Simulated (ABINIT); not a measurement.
# Diamond (Fd-3m, 2 atoms a cell): a self-consistent loop beyond G0W0, cycle by cycle, part 3 of 3

Wanted: G0W0 and self-consistent gaps of Diamond (Fd-3m, 2 atoms a cell), with the cost of the cycles.

ABINIT 10.8.3; PBE and many-body steps on it, plane waves. Known limits of the many-body steps: not at the basis limit; coarse k mesh.

So far. Step 11 (Self-consistent COHSEX, cycle 3): Against the cycle before, the gap moves by +0.046 eV.

### 13. Screening, 6×6×6 mesh, 56 bands, screening to 217.7 eV

This step: RPA screening on PBE from quasiparticle energies and orbitals, plane waves, norm-conserving pseudopotentials.

File run.abi:

```
acell 3*1.0 Angstrom
rprim 
  -0.000000000000 1.783370000000 1.783370000000
  1.783370000000 -0.000000000000 1.783370000000
  1.783370000000 1.783370000000 0.000000000000
ntypat 1
znucl 6
natom 2
typat 1 1
xred 
  0.000000000000 0.000000000000 -0.000000000000
  0.250000000000 0.250000000000 0.250000000000
pp_dirpath "pseudos"
pseudos "C.upf"
ecut 37
ngkpt 6 6 6
nshiftk 1
shiftk 0 0 0
kptopt 1
chksymbreak 0
istwfk *1
occopt 1
irdwfk 1
optdriver 3
nband 56
ecuteps 8
inclvkb 2
awtr 1
symchi 1
gwcalctyp 27
nfreqre 1
nfreqim 0
irdqps 1
nqptdm 15
qptdm 
  0.1666666667 0.0000000000 0.0000000000
  0.3333333333 0.0000000000 0.0000000000
  0.5000000000 0.0000000000 0.0000000000
  0.1666666667 0.1666666667 0.0000000000
  0.3333333333 0.1666666667 0.0000000000
  0.5000000000 0.1666666667 0.0000000000
  -0.3333333333 0.1666666667 0.0000000000
  -0.1666666667 0.1666666667 0.0000000000
  0.3333333333 0.3333333333 0.0000000000
  0.5000000000 0.3333333333 0.0000000000
  -0.3333333333 0.3333333333 0.0000000000
  0.5000000000 0.5000000000 0.0000000000
  0.5000000000 0.3333333333 0.1666666667
  -0.3333333333 0.3333333333 0.1666666667
  -0.3333333333 0.5000000000 0.1666666667
indata_prefix "in"
outdata_prefix "out"
tmpdata_prefix "tmp"
```

File mrgscr.stdin:

```
2
merged
q0_SCR
out_SCR
1
```

Run with:

```
$ OMP_NUM_THREADS=1 mpirun -n 4 abinit run.abi > log; mrgscr < mrgscr.stdin
```

The log of the run:

```text
.Version 10.8.3 of ABINIT. v10.8.2 released Aug 2026.

 Symmetries : space group Fd -3 m (#227); Bravais cF (face-center cubic)
[... echo of the input left out ...]
== DATASET  1 ==================================================================
-   mpi_nproc: 4, omp_nthreads: 1 (-1 if OMP is not activated)

--- !DatasetInfo
iteration_state: {dtset: 1, }
dimensions: {natom: 2, nkpt: 16, mband: 56, nsppol: 1, nspinor: 1, nspden: 1, mpw: 869, }
cutoff_energies: {ecut:  37.0, pawecutdg:  -1.0, }
[...]
q-point number  1        q = ( 0.166667, 0.000000, 0.000000) [r.l.u.]
--------------------------------------------------------------------------------
[... chi0 elements left out ...]
  Average fulfillment of the sum rule on Im[epsilon] for q-point    2 :    113.38  [%]

--------------------------------------------------------------------------------
  q-point number  2        q = ( 0.333333, 0.000000, 0.000000) [r.l.u.]
--------------------------------------------------------------------------------
[... chi0 elements left out ...]
  Average fulfillment of the sum rule on Im[epsilon] for q-point    3 :    106.24  [%]

 [... 13 further q-points ...]
```

The job ended after 6.2 s (4 MPI ranks of Arm Neoverse V2, shared host; peak memory 0.42 GiB; 24 s of CPU time).

Numbers from this step:

```
plasma frequency                    : 31.18 eV
plane waves in the screening matrix : 65
```

This screening reads the quasiparticle levels of the cycle before.

### 14. Self-consistent COHSEX, cycle 4

This step: self-consistent COHSEX on PBE, plane waves, norm-conserving pseudopotentials.

run.abi: that of step 13 with these lines changed.

```diff
@@ -23,14 +23,10 @@
 irdwfk 1
-optdriver 3
+optdriver 4
 nband 56
-ecuteps 8
-inclvkb 2
-awtr 1
-symchi 1
 gwcalctyp 27
-nfreqre 1
-nfreqim 0
-irdqps 1
-nqptdm 15
-qptdm 
+ecutsigx 37
+symsigma 0
+nkptgw 16
+kptgw 
+  0.0000000000 0.0000000000 0.0000000000
   0.1666666667 0.0000000000 0.0000000000
@@ -50,2 +46,23 @@
   -0.3333333333 0.5000000000 0.1666666667
+bdgw 
+  1 14
+  1 14
+  1 14
+  1 14
+  1 14
+  1 14
+  1 14
+  1 14
+  1 14
+  1 14
+  1 14
+  1 14
+  1 14
+  1 14
+  1 14
+  1 14
+ecuteps 8
+irdscr 1
+irdqps 1
+rhoqpmix 0.3
 indata_prefix "in"
```

Run with:

```
$ OMP_NUM_THREADS=1 mpirun -n 4 abinit run.abi > log
```

The log of the run:

```text
.Version 10.8.3 of ABINIT. v10.8.2 released Aug 2026.

 Symmetries : space group Fd -3 m (#227); Bravais cF (face-center cubic)
[... echo of the input left out ...]
== DATASET  1 ==================================================================
-   mpi_nproc: 4, omp_nthreads: 1 (-1 if OMP is not activated)

--- !DatasetInfo
iteration_state: {dtset: 1, }
dimensions: {natom: 2, nkpt: 16, mband: 56, nsppol: 1, nspinor: 1, nspden: 1, mpw: 869, }
cutoff_energies: {ecut:  37.0, pawecutdg:  -1.0, }
[...]
.  kptgw no:  3; Maximum DeltaE = (   0.020   0.000) for band index:  7
[...]
.  kptgw no: 15; Maximum DeltaE = (   0.026   0.000) for band index: 10
.  kptgw no: 16; Maximum DeltaE = (   0.026  -0.000) for band index:  7

== END DATASET(S) ==============================================================
================================================================================

 -outvars: echo values of variables after computation  --------
           etotal      0.0000000000E+00
            nband          56
             nkpt          16
          spgroup         227
 [... the other variables as echoed above ...]

 Calculation completed.
```

Elapsed: 29 s, on 4 MPI ranks; peak memory 0.85 GiB.

This step gave:

* quasiparticle gap on the mesh: 6.769 eV
* gap of the density functional on the mesh: 4.207 eV
* k of the valence top: 0, 0, 0
* k of the conduction bottom: 0.3333, 0.3333, 0
* least direct quasiparticle gap on the computed points: 8.536 eV

Against the cycle before, the gap moves by −0.010 eV.

### 15. Screening, 6×6×6 mesh, 56 bands, screening to 217.7 eV

This step: RPA screening on PBE, plane waves, norm-conserving pseudopotentials.

File run.abi:

```
acell 3*1.0 Angstrom
rprim 
  -0.000000000000 1.783370000000 1.783370000000
  1.783370000000 -0.000000000000 1.783370000000
  1.783370000000 1.783370000000 0.000000000000
ntypat 1
znucl 6
natom 2
typat 1 1
xred 
  0.000000000000 0.000000000000 -0.000000000000
  0.250000000000 0.250000000000 0.250000000000
pp_dirpath "pseudos"
pseudos "C.upf"
ecut 37
ngkpt 6 6 6
nshiftk 1
shiftk 0 0 0
kptopt 1
chksymbreak 0
istwfk *1
occopt 1
irdwfk 1
optdriver 3
nband 56
ecuteps 8
inclvkb 2
awtr 1
symchi 1
gwcalctyp 27
nfreqre 1
nfreqim 0
mbpt_sciss 3.265 eV
nqptdm 1
qptdm 
  0 0 0
indata_prefix "in"
outdata_prefix "out"
tmpdata_prefix "tmp"
```

The log of the run:

```text
.Version 10.8.3 of ABINIT. v10.8.2 released Aug 2026.

 Symmetries : space group Fd -3 m (#227); Bravais cF (face-center cubic)
[... echo of the input left out ...]
== DATASET  1 ==================================================================
-   mpi_nproc: 4, omp_nthreads: 1 (-1 if OMP is not activated)

--- !DatasetInfo
iteration_state: {dtset: 1, }
dimensions: {natom: 2, nkpt: 16, mband: 56, nsppol: 1, nspinor: 1, nspden: 1, mpw: 869, }
cutoff_energies: {ecut:  37.0, pawecutdg:  -1.0, }
[...]
[... chi0 elements left out ...]
 For q-point:  0.000010 0.000020 0.000030
  dielectric constant =   4.7072
  dielectric constant without local fields =   4.9878

  Average fulfillment of the sum rule on Im[epsilon] for q-point    1 :     91.67  [%]
[... wings left out ...]
== END DATASET(S) ==============================================================
================================================================================

 -outvars: echo values of variables after computation  --------
           etotal      0.0000000000E+00
            nband          56
             nkpt          16
          spgroup         227
 [... the other variables as echoed above ...]

 Calculation completed.
```

Elapsed: 1.5 s, on 4 MPI ranks; peak memory 0.11 GiB; 5.4 s of CPU time.

Numbers from this step:

```
ε∞ with local fields, on this mesh, along the program's q direction : 4.707
the same without local fields                                       : 4.988
plasma frequency                                                    : 31.18 eV
plane waves in the screening matrix                                 : 65
```

This screening uses the functional's bands under a rigid shift, the mean opening of the cycle before.

### 16. Screening, 6×6×6 mesh, 56 bands, screening to 217.7 eV

This step: RPA screening on PBE from quasiparticle energies and orbitals, plane waves, norm-conserving pseudopotentials.

run.abi: that of step 15 with these lines changed.

```diff
@@ -32,6 +32,20 @@
 nfreqim 0
-mbpt_sciss 3.265 eV
-nqptdm 1
+irdqps 1
+nqptdm 15
 qptdm 
-  0 0 0
+  0.1666666667 0.0000000000 0.0000000000
+  0.3333333333 0.0000000000 0.0000000000
+  0.5000000000 0.0000000000 0.0000000000
+  0.1666666667 0.1666666667 0.0000000000
+  0.3333333333 0.1666666667 0.0000000000
+  0.5000000000 0.1666666667 0.0000000000
+  -0.3333333333 0.1666666667 0.0000000000
+  -0.1666666667 0.1666666667 0.0000000000
+  0.3333333333 0.3333333333 0.0000000000
+  0.5000000000 0.3333333333 0.0000000000
+  -0.3333333333 0.3333333333 0.0000000000
+  0.5000000000 0.5000000000 0.0000000000
+  0.5000000000 0.3333333333 0.1666666667
+  -0.3333333333 0.3333333333 0.1666666667
+  -0.3333333333 0.5000000000 0.1666666667
 indata_prefix "in"
```

mrgscr.stdin is that of step 13.

Run with:

```
$ OMP_NUM_THREADS=1 mpirun -n 4 abinit run.abi > log; mrgscr < mrgscr.stdin
```

The log of the run:

```text
.Version 10.8.3 of ABINIT. v10.8.2 released Aug 2026.

 Symmetries : space group Fd -3 m (#227); Bravais cF (face-center cubic)
[... echo of the input left out ...]
== DATASET  1 ==================================================================
-   mpi_nproc: 4, omp_nthreads: 1 (-1 if OMP is not activated)

--- !DatasetInfo
iteration_state: {dtset: 1, }
dimensions: {natom: 2, nkpt: 16, mband: 56, nsppol: 1, nspinor: 1, nspden: 1, mpw: 869, }
cutoff_energies: {ecut:  37.0, pawecutdg:  -1.0, }
[...]
q-point number  1        q = ( 0.166667, 0.000000, 0.000000) [r.l.u.]
--------------------------------------------------------------------------------
[... chi0 elements left out ...]
  Average fulfillment of the sum rule on Im[epsilon] for q-point    2 :    113.41  [%]

--------------------------------------------------------------------------------
  q-point number  2        q = ( 0.333333, 0.000000, 0.000000) [r.l.u.]
--------------------------------------------------------------------------------
[... chi0 elements left out ...]
  Average fulfillment of the sum rule on Im[epsilon] for q-point    3 :    106.26  [%]

 [... 13 further q-points ...]
```

Run time: 6.2 s. Hardware: 4 MPI ranks; peak memory 0.42 GiB.

Numbers from this step:

```yaml
plasma_frequency: 31.18 eV
plane_waves_in_the_screening_matrix: 65
```

This screening reads the quasiparticle levels of the cycle before.

### 17. Self-consistent COHSEX, cycle 5

This step: self-consistent COHSEX on PBE, plane waves, norm-conserving pseudopotentials.

run.abi: that of step 16 with these lines changed.

```diff
@@ -23,14 +23,10 @@
 irdwfk 1
-optdriver 3
+optdriver 4
 nband 56
-ecuteps 8
-inclvkb 2
-awtr 1
-symchi 1
 gwcalctyp 27
-nfreqre 1
-nfreqim 0
-irdqps 1
-nqptdm 15
-qptdm 
+ecutsigx 37
+symsigma 0
+nkptgw 16
+kptgw 
+  0.0000000000 0.0000000000 0.0000000000
   0.1666666667 0.0000000000 0.0000000000
@@ -50,2 +46,23 @@
   -0.3333333333 0.5000000000 0.1666666667
+bdgw 
+  1 14
+  1 14
+  1 14
+  1 14
+  1 14
+  1 14
+  1 14
+  1 14
+  1 14
+  1 14
+  1 14
+  1 14
+  1 14
+  1 14
+  1 14
+  1 14
+ecuteps 8
+irdscr 1
+irdqps 1
+rhoqpmix 0.3
 indata_prefix "in"
```

Run with:

```
$ OMP_NUM_THREADS=1 mpirun -n 4 abinit run.abi > log
```

The log of the run:

```text
.Version 10.8.3 of ABINIT. v10.8.2 released Aug 2026.

 Symmetries : space group Fd -3 m (#227); Bravais cF (face-center cubic)
[... echo of the input left out ...]
== DATASET  1 ==================================================================
-   mpi_nproc: 4, omp_nthreads: 1 (-1 if OMP is not activated)

--- !DatasetInfo
iteration_state: {dtset: 1, }
dimensions: {natom: 2, nkpt: 16, mband: 56, nsppol: 1, nspinor: 1, nspden: 1, mpw: 869, }
cutoff_energies: {ecut:  37.0, pawecutdg:  -1.0, }
[...]
.  kptgw no:  3; Maximum DeltaE = (   0.013  -0.000) for band index:  3
[...]
.  kptgw no: 15; Maximum DeltaE = (   0.010  -0.000) for band index:  1
.  kptgw no: 16; Maximum DeltaE = (   0.010  -0.000) for band index:  1

== END DATASET(S) ==============================================================
================================================================================

 -outvars: echo values of variables after computation  --------
           etotal      0.0000000000E+00
            nband          56
             nkpt          16
          spgroup         227
 [... the other variables as echoed above ...]

 Calculation completed.
```

It took 30 s on 4 MPI ranks; peak memory 0.85 GiB; 2 min of CPU time.

Numbers from this step:

| Quantity | Value |
| --- | --- |
| quasiparticle gap on the mesh | 6.755 eV |
| gap of the density functional on the mesh | 4.207 eV |
| k of the valence top | 0, 0, 0 |
| k of the conduction bottom | 0.3333, 0.3333, 0 |
| least direct quasiparticle gap on the computed points | 8.527 eV |

Against the cycle before, the gap moves by −0.014 eV.

### 18. The runs together

Times are wall times on 4 MPI ranks of Arm Neoverse V2, shared host, good to a factor of about two. A run's time includes the screening step that it read.

```
                            run   mesh  bands  screening cutoff (eV)  DFT gap (eV)  gap on the mesh (eV)  direct (eV)  ε∞ used  time
                           G0W0  6×6×6     56                  217.7         4.207                 5.481        7.357     5.76   9 s
self-consistent COHSEX, cycle 1  6×6×6     56                  217.7         4.207                 6.364        8.061     5.76  36 s
self-consistent COHSEX, cycle 2  6×6×6     56                  217.7         4.207                 6.733        8.476     4.84  37 s
self-consistent COHSEX, cycle 3  6×6×6     56                  217.7         4.207                 6.779        8.536     4.72  37 s
self-consistent COHSEX, cycle 4  6×6×6     56                  217.7         4.207                 6.769        8.536     4.71  37 s
self-consistent COHSEX, cycle 5  6×6×6     56                  217.7         4.207                 6.755        8.527     4.71  38 s
```

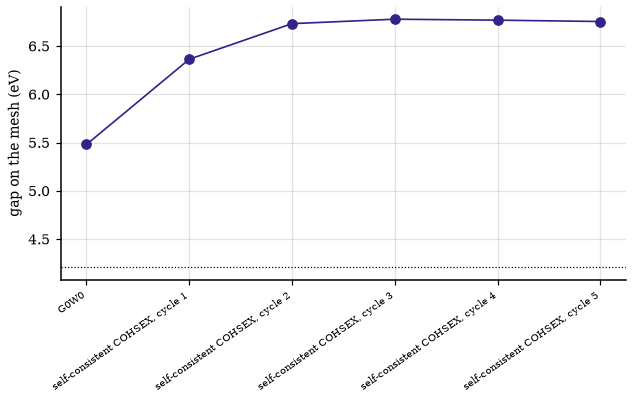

The gap through the cycles; the dotted line is the starting gap.

### 19. Results

```yaml
g0w0: 5.481 eV
self_consistent_cohsex_cycle_1: 6.364 eV
self_consistent_cohsex_cycle_2: 6.733 eV
self_consistent_cohsex_cycle_3: 6.779 eV
self_consistent_cohsex_cycle_4: 6.769 eV
self_consistent_cohsex_cycle_5: 6.755 eV
known_limits: not at the basis limit; coarse k mesh
```

Only the bands that the input lists are updated; the others, empty or deep, keep the functional's energies or take a rigid shift. Self-consistent COHSEX ends at 6.75 eV, +1.27 eV from G0W0, after 5 cycles that took 3 min beside the first screening; the last moved the gap by 0.014 eV. Against experiment, by self-consistent COHSEX, cycle 5: the gap of 6.75 eV lies +1.29 eV from the measured 5.47 eV (kind not stated, quoted 2024); the gap of 6.75 eV lies +1.25 eV from the measured 5.5 eV (kind not stated, quoted 2019). These are gaps on the mesh, at modest bands and cutoff. The calculation has static nuclei and no excitons; a measured gap holds zero-point and thermal motion, which mostly lowers it. Bands and cutoff are finite, so the gap is not at the basis limit. The miss can reach some tenths of an eV and take either sign; the mesh is an error of its own. The 6×6×6 mesh is coarse for this cell, which bears on the long-range parts of exchange and screening. In the updated screening the q = 0 part is built from Kohn-Sham bands under a rigid shift, the other q from the quasiparticle levels.

[Paths, hosts, dates, memory and timing lines, banners, echoed tables and standing remarks are left out of the program output.]

[Logs are printed without paths, hosts, clocks, repeated set-up lines and the standing remarks that a program may print on its own settings, such as how far it seeks lower states.]

[Runs of the session that timed out or met a known fault of the program may be left out.]

[Hosts, paths, dates, database ids (printed as entryN), source tags and the programs' standing remarks are cut or masked in the printed files.]

[G0W0 gaps are taken among the corrected bands and points alone; a level outside them can change the order at an edge.]

[Where the unnamed code stands beside ABINIT at settings called matched, ABINIT's density can come from a denser mesh and the files from another edition; pairs whose starting gaps differed by over 0.03 eV were left out, so agreement reads better than it is.]
